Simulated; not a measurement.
# GaP: single-point calculation (part 1 of 2)

GaP (F-43m, 16 atoms in the cell), computed with DFT HSE06, scalar-relativistic, plane waves, PAW, no spin polarisation (unnamed code).

The structure derives from a Materials Project entry. It belongs to a series of runs on one base structure; here: the perfect crystal in a cell of 16 atoms. Figures and captions count atoms from 1; the log counts them from 0 in places.

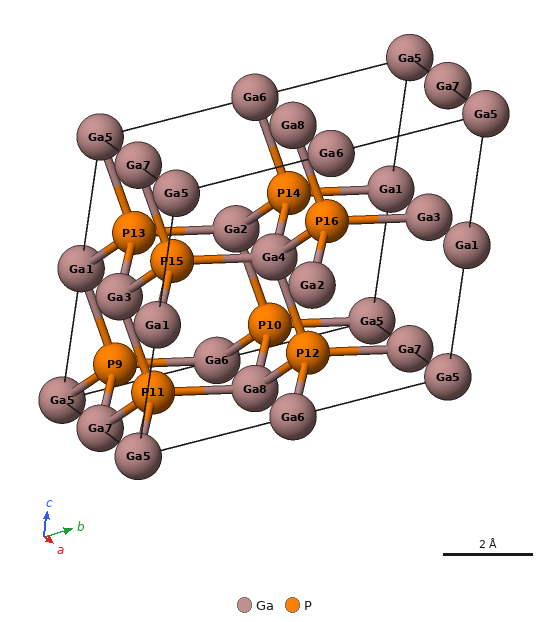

Figure 1. The structure as given in the input (ball-and-stick view of the cell of the calculation, seen slightly off an axis; atoms are numbered from 1 in the order of the input). Near neighbours in the crystal (not all of them lie inside the picture): Ga has 4 P at 2.37 Å; P has 4 Ga at 2.37 Å.

### Input
```yaml
crystal:
  lattice:
    - [0.0, 5.4648547589, -5.4648547589]
    - [5.4648547589, 5.4648547589, 0.0]
    - [5.4648547589, 0.0, -5.4648547589]
  atoms:
    - { symbol: Ga, position: [0.0, 0.0, 0.5] }
    - { symbol: Ga, position: [0.0, 0.5, 0.5] }
    - { symbol: Ga, position: [0.5, 0.0, 0.5] }
    - { symbol: Ga, position: [0.5, 0.5, 0.5] }
    - { symbol: Ga, position: [0.0, 0.0, 1.0] }
    - { symbol: Ga, position: [0.0, 0.5, 1.0] }
    - { symbol: Ga, position: [0.5, 0.0, 1.0] }
    - { symbol: Ga, position: [0.5, 0.5, 1.0] }
    - { symbol: P, position: [0.125, 0.125, 0.125] }
    - { symbol: P, position: [0.125, 0.625, 0.125] }
    - { symbol: P, position: [0.625, 0.125, 0.125] }
    - { symbol: P, position: [0.625, 0.625, 0.125] }
    - { symbol: P, position: [0.125, 0.125, 0.625] }
    - { symbol: P, position: [0.125, 0.625, 0.625] }
    - { symbol: P, position: [0.625, 0.125, 0.625] }
    - { symbol: P, position: [0.625, 0.625, 0.625] }
basis:
  ecutwfc: 420
  xc_grid: 2
kpoints:
  mp_grid: { grid: [2, 2, 2], shift: [0.0, 0.0, 0.0] }
hamiltonian:
  xc: hse06
scf:
  occupations: { method: gaussian, width: 0.01 }
output:
  forces: true
  stress: true
  eigenvalues: true
  write_density: true
  write_potential: true
  elf: true
  volumetric_format: npy
```

Launch command:
```bash
dft run input.yaml --threads 8 --pin off --max-ram 20480MiB --backend cpu --events-out ev --progress --plain --runs-dir out
```

### Log
```
Warning: output.stress: scf.convergence.dr2_threshold = 1e-7 eV (the SCF's general default) is looser than the 1.6e-9 eV advised for a printed stress (1e-10 eV for each atom of the cell: 16). What an SCF threshold leaves in a stress goes as its square root, and in the free energy as the threshold itself, and one threshold admits the most on a small cell: of the crystals measured, under no hybrid functional and no lock of the moments, on runs that ended without the residual-converged pass, on stresses that held no estimate of that error, the worst erred by over 100 MPa in a component at 1e-7 eV an atom and by under 5 at 1e-10. Set scf.convergence.dr2_threshold to 1.6e-9 eV or tighter. The threshold is an SCF's pass mark: one that does not reach it within its budget of iterations ends unconverged, or closes short of it on a stop that the run arms, and scf.convergence.dr2_threshold's page says what that costs each kind of run
Warning: output.stress: scf.exx.energy_threshold = 1e-6 eV is looser than the 1.6e-7 eV advised for a stress under a hybrid functional (1e-8 eV for each atom of the cell: 16). Every SCF of the exchange loop can meet its threshold on dr2 while the loop round them stops early: no threshold on dr2 bounds what that leaves in the stress. Set scf.exx.energy_threshold to 1.6e-7 eV or tighter. The threshold is the loop's pass mark: a loop that does not reach it within its budget of cycles ends unconverged, and scf.exx.energy_threshold's page has the law
Engine: dft, x86_64-unknown-linux-gnu
Pseudopotentials: kind: paw
Pseudopotential: Ga, paw, valence charge 13, recommended cutoff 420 eV (normal), Ga.paw
Pseudopotential: P, paw, valence charge 5, recommended cutoff 420 eV (normal), P.paw
Functional definition: HSE06
  parameter a = 0.25
  parameter omega = 0.11/bohr
  exchange = pbe_x - a*pbe_x_sr(omega) + a*exact_x_sr(omega)
  correlation = pbe_c
Crystal: 16 atoms, lattice volume = 326.412 Å³
Basis set: ecut = 420 eV, 6375 PW (Γ), exchange–correlation on 108×108×108 points (8 copies of the dense FFT grid, shifted against one another)
Bands: 88, of which v1, the nominal top of the filled ones, is band 72 counted from 1 (71 counted from 0)
Symmetry: 192 space group operations
Space group: F-43m (ITA 216), of the structure as read, at distance tolerance 6.9e-5 Å
k-points: 3 of 8
Non-local potential: Ga, projectors of the file, l = 0: 2, l = 1: 2, l = 2: 3, l = 3: 1
Non-local potential: P, projectors of the file, l = 0: 2, l = 1: 2, l = 2: 2
PAW form: soft (Blöchl's): semilocal exchange-correlation on the pseudo side does not see the compensation charge
PAW frozen core: Ga, regenerated for the run's functional, and the local potential with it (the file was generated under x = pbe(κ = 0.804, μ = 0.2195149727645171), c = pbe(β = 0.06672455060314922))
PAW frozen core: P, regenerated for the run's functional, and the local potential with it (the file was generated under x = pbe(κ = 0.804, μ = 0.2195149727645171), c = pbe(β = 0.06672455060314922))
PAW one-centre angular grid: Ga, 590 points (default); XC on 64 Gauss nodes
PAW one-centre angular grid: P, 110 points (default); XC on 64 Gauss nodes
Initial density: superposition of atomic densities (neutral atoms: chi_scale 0, normalization atom), corrected by the library's trained network
Initial wavefunctions: pseudopotential atomic-orbital guess
Functional: x = pbe(κ = 0.804, μ = 0.2195149727645171), c = pbe(β = 0.06672455060314922), warm-up for x = pbe(κ = 0.804, μ = 0.2195149727645171) + 0.25 (exact − pbe) at short range (hse, ω = 0.20786987370883472 Å⁻¹), c = pbe(β = 0.06672455060314922); HSE06 as pw.x's `hse` composes it (authors' and Libxc's form: `xc: wpbeh`)
SCF iter   1: F=—  HF=-36315.289455 eV  |F-HF|=—  |Δ(HF+E_count)|=         —  Δρ=1.17e-3  dr2=2.36e-3  ethr=1.77e-3  ⟨swp⟩=6.0  Hψ=1120  notcnv=0
preconditioner: auto → none  [insulator: Δε(μ)=1.636 eV  Ē_g=13.985 eV  σ=0.010 eV  W_gap=1.00  n_scr=64 (ndim 8)  ℏωp=24.7 eV  f_vac=0.012  D(μ)=0.00/eV (n_scr^D=0)]
SCF iter   2: F=—  HF=-36315.293343 eV  |F-HF|=—  |Δ(HF+E_count)|=   3.89e-3  Δρ=4.51e-4  dr2=2.80e-4  ethr=1.64e-6  ⟨swp⟩=6.3  Hψ=1008  notcnv=0  defer=4
SCF iter   3: F=-36315.293680 eV  HF=-36315.293624 eV  |F-HF|=5.53e-5  |Δ(HF+E_count)|=   2.82e-4  Δρ=1.91e-4  dr2=4.60e-5  ethr=1.95e-7  ⟨swp⟩=3.3  Hψ=542  notcnv=0  defer=4
SCF 1 stopped early in 3 iterations: F = -36315.293680 eV  dr2 = 4.60e-5
  greatest PAW one-centre occupation: 0.994 electrons in one spin orbital (limit 2), on the Ga atom at site 7 (counted from 0), in its partial waves of l = 2
Initial density: handed on by an earlier stage of this run
Initial wavefunctions: those handed on with the density
Functional: x = pbe(κ = 0.804, μ = 0.2195149727645171) + 0.25 (exact − pbe) at short range (hse, ω = 0.20786987370883472 Å⁻¹), c = pbe(β = 0.06672455060314922); HSE06 as pw.x's `hse` composes it (authors' and Libxc's form: `xc: wpbeh`)
Exchange kernel: α = 0.2500, screened, ω = 0.2079 Å⁻¹, Wigner–Seitz truncation, v(0) = 1021.5541 eV·Å³, q-mesh 2×2×2, nearest image of the exchange supercell L = 15.46 Å, pair-density grid 30×30×30, without the augmentation charges, whose exchange is taken in its separable form by FFT convolution over the k-point mesh (sized by the pseudopotential files, 45×45×45 at the most), smooth part of the exact exchange by density-matrix convolution
Frozen-core exchange: fock
SCF iter   1: F=—  HF=-36323.964239 eV  |F-HF|=—  |Δ(HF+E_count)|=         —  Δρ=1.30e-2  dr2=2.23e-1  ethr=3.19e-7  ⟨swp⟩=11.0  Hψ=1544  notcnv=0
preconditioner: auto → none  [insulator: Δε(μ)=2.301 eV  Ē_g=16.694 eV  σ=0.010 eV  W_gap=1.00  n_scr=64 (ndim 8)  ℏωp=24.7 eV  f_vac=0.012  D(μ)=0.00/eV (n_scr^D=0)]
SCF iter   2: F=—  HF=-36323.851697 eV  |F-HF|=—  |Δ(HF+E_count)|=   1.13e-1  Δρ=2.57e-3  dr2=1.98e-2  ethr=3.19e-7  ⟨swp⟩=5.0  Hψ=1197  notcnv=0
SCF iter   3: F=—  HF=-36323.908001 eV  |F-HF|=—  |Δ(HF+E_count)|=   5.63e-2  Δρ=3.25e-3  dr2=1.27e-2  ethr=3.19e-7  ⟨swp⟩=5.0  Hψ=1102  notcnv=0
SCF iter   4: F=—  HF=-36323.906641 eV  |F-HF|=—  |Δ(HF+E_count)|=   1.36e-3  Δρ=1.18e-3  dr2=2.25e-3  ethr=3.19e-7  ⟨swp⟩=4.0  Hψ=891  notcnv=0
iter 5 solved again at ethr=2.97e-8 eV; its pass at ethr=3.19e-7 eV (dr2=4.28e-5 eV) is discarded
SCF iter   5: F=—  HF=-36323.906699 eV  |F-HF|=—  |Δ(HF+E_count)|=   5.78e-5  Δρ=1.33e-4  dr2=1.39e-4  ethr=2.97e-8  ⟨swp⟩=2.0  Hψ=1048  notcnv=0
SCF iter   6: F=—  HF=-36323.908450 eV  |F-HF|=—  |Δ(HF+E_count)|=   1.75e-3  Δρ=2.37e-4  dr2=7.95e-5  ethr=2.81e-8  ⟨swp⟩=4.7  Hψ=964  notcnv=0
SCF iter   7: F=-36323.908385 eV  HF=-36323.908385 eV  |F-HF|=2.76e-7  |Δ(HF+E_count)|=   6.53e-5  Δρ=1.28e-5  dr2=9.71e-7  ethr=2.81e-8  ⟨swp⟩=4.0  Hψ=810  notcnv=0
SCF 2 stopped early in 7 iterations: F = -36323.908385 eV  dr2 = 9.71e-7
  greatest PAW one-centre occupation: 0.995 electrons in one spin orbital (limit 2), on the Ga atom at site 7 (counted from 0), in its partial waves of l = 2
hybrid outer 1: dexx = +6.925e-2 eV, tail = 1.90e-4 eV
Exchange kernel: α = 0.2500, screened, ω = 0.2079 Å⁻¹, Wigner–Seitz truncation, v(0) = 1021.5541 eV·Å³, q-mesh 2×2×2, nearest image of the exchange supercell L = 15.46 Å, pair-density grid 30×30×30, without the augmentation charges, whose exchange is taken in its separable form by FFT convolution over the k-point mesh (sized by the pseudopotential files, 45×45×45 at the most), smooth part of the exact exchange by density-matrix convolution
Frozen-core exchange: fock
SCF iter   1: F=—  HF=-36323.906901 eV  |F-HF|=—  |Δ(HF+E_count)|=         —  Δρ=5.22e-5  dr2=1.47e-5  ethr=6.61e-7  ⟨swp⟩=6.3  Hψ=642  notcnv=0
preconditioner: auto → none  [insulator: Δε(μ)=2.320 eV  Ē_g=16.503 eV  σ=0.010 eV  W_gap=1.00  n_scr=64 (ndim 8)  ℏωp=24.7 eV  f_vac=0.012  D(μ)=0.00/eV (n_scr^D=0)]
SCF iter   2: F=—  HF=-36323.906898 eV  |F-HF|=—  |Δ(HF+E_count)|=   2.55e-6  Δρ=1.58e-5  dr2=1.52e-6  ethr=9.44e-9  ⟨swp⟩=4.0  Hψ=686  notcnv=0
SCF iter   3: F=—  HF=-36323.906905 eV  |F-HF|=—  |Δ(HF+E_count)|=   6.94e-6  Δρ=1.07e-5  dr2=4.93e-7  ethr=3.74e-10  ⟨swp⟩=4.7  Hψ=856  notcnv=0
SCF iter   4: F=—  HF=-36323.906905 eV  |F-HF|=—  |Δ(HF+E_count)|=   1.21e-7  Δρ=3.22e-6  dr2=5.77e-8  ethr=3.09e-10  ⟨swp⟩=3.0  Hψ=576  notcnv=0
SCF iter   5: F=—  HF=-36323.906905 eV  |F-HF|=—  |Δ(HF+E_count)|=   1.93e-7  Δρ=2.23e-6  dr2=2.17e-8  ethr=2.12e-11  ⟨swp⟩=4.3  Hψ=943  notcnv=0  defer=4
SCF iter   6: F=-36323.906905 eV  HF=-36323.906905 eV  |F-HF|=3.42e-10  |Δ(HF+E_count)|=   7.17e-9  Δρ=2.40e-7  dr2=2.31e-9  ethr=1.31e-11  ⟨swp⟩=3.3  Hψ=579  notcnv=0
SCF 3 converged in 6 iterations: F = -36323.906905 eV  dr2 = 2.31e-9
  Residual-converged pass: ⟨swp⟩=2.0  Hψ=480  notcnv=0  max |occ|·‖R‖ = 2.2e-6 eV (tolerance 2.4e-6 eV)  dr2=2.33e-9  dr2_onsite=2.75e-10  max |Δocc| = 0.0e0
hybrid outer 2: dexx = +7.691e-6 eV, tail = 1.11e-7 eV, Δε = 2.65e-3 eV (about 6.87e-5 eV left of the loop's levels)
Exchange kernel: α = 0.2500, screened, ω = 0.2079 Å⁻¹, Wigner–Seitz truncation, v(0) = 1021.5541 eV·Å³, q-mesh 2×2×2, nearest image of the exchange supercell L = 15.46 Å, pair-density grid 30×30×30, without the augmentation charges, whose exchange is taken in its separable form by FFT convolution over the k-point mesh (sized by the pseudopotential files, 45×45×45 at the most), smooth part of the exact exchange by density-matrix convolution
Frozen-core exchange: fock
SCF iter   1: F=—  HF=-36323.906904 eV  |F-HF|=—  |Δ(HF+E_count)|=         —  Δρ=2.20e-6  dr2=8.30e-9  ethr=3.87e-10  ⟨swp⟩=7.7  Hψ=684  notcnv=0
preconditioner: auto → none  [insulator: Δε(μ)=2.320 eV  Ē_g=16.502 eV  σ=0.010 eV  W_gap=1.00  n_scr=64 (ndim 8)  ℏωp=24.7 eV  f_vac=0.012  D(μ)=0.00/eV (n_scr^D=0)]
SCF iter   2: F=-36323.906904 eV  HF=-36323.906904 eV  |F-HF|=3.64e-11  |Δ(HF+E_count)|=   3.80e-9  Δρ=2.46e-7  dr2=6.41e-10  ethr=5.31e-12  ⟨swp⟩=4.0  Hψ=731  notcnv=0
SCF 4 converged in 2 iterations: F = -36323.906904 eV  dr2 = 6.41e-10
  Residual-converged pass: ⟨swp⟩=2.0  Hψ=512  notcnv=0  max |occ|·‖R‖ = 2.1e-6 eV (tolerance 2.4e-6 eV)  dr2=6.41e-10  dr2_onsite=9.87e-11  max |Δocc| = 0.0e0
```

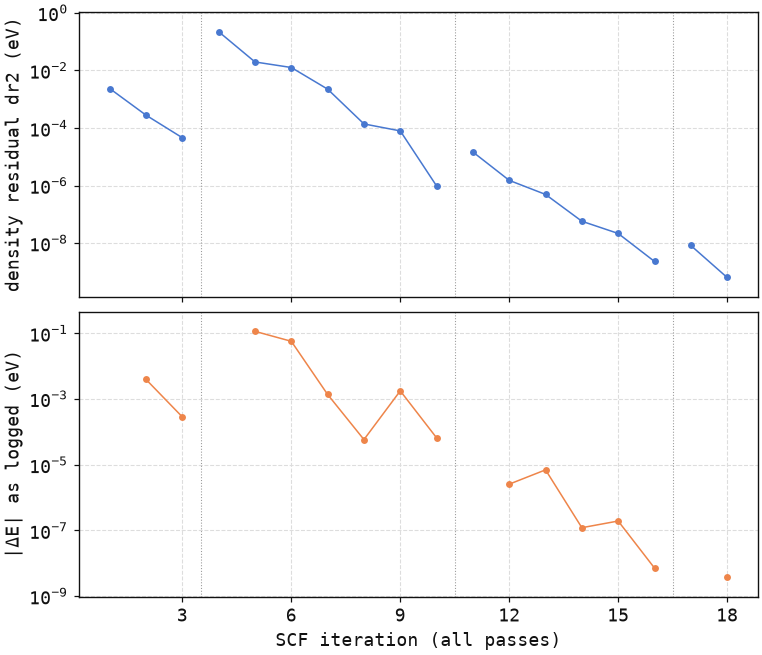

Figure 2. Convergence of the self-consistent field: density residual dr2 and size of the energy change against the SCF iteration. The run starts with a semilocal functional; after that each stretch between dotted lines is one SCF of the hybrid functional between two exact rebuilds of the exchange operator by the outer loop. Early passes are stopped at a loose threshold. The passes take 3, 7, 6 and 2 iterations.

Timing: the HSE06 single point behind this (16 atoms in its input) took 71 s of wall time on 8 threads of Intel Xeon at 2.5 GHz (Skylake/Cascade Lake), with a peak memory of 2.3 GiB. The host was shared, and the unnamed code was a development build.
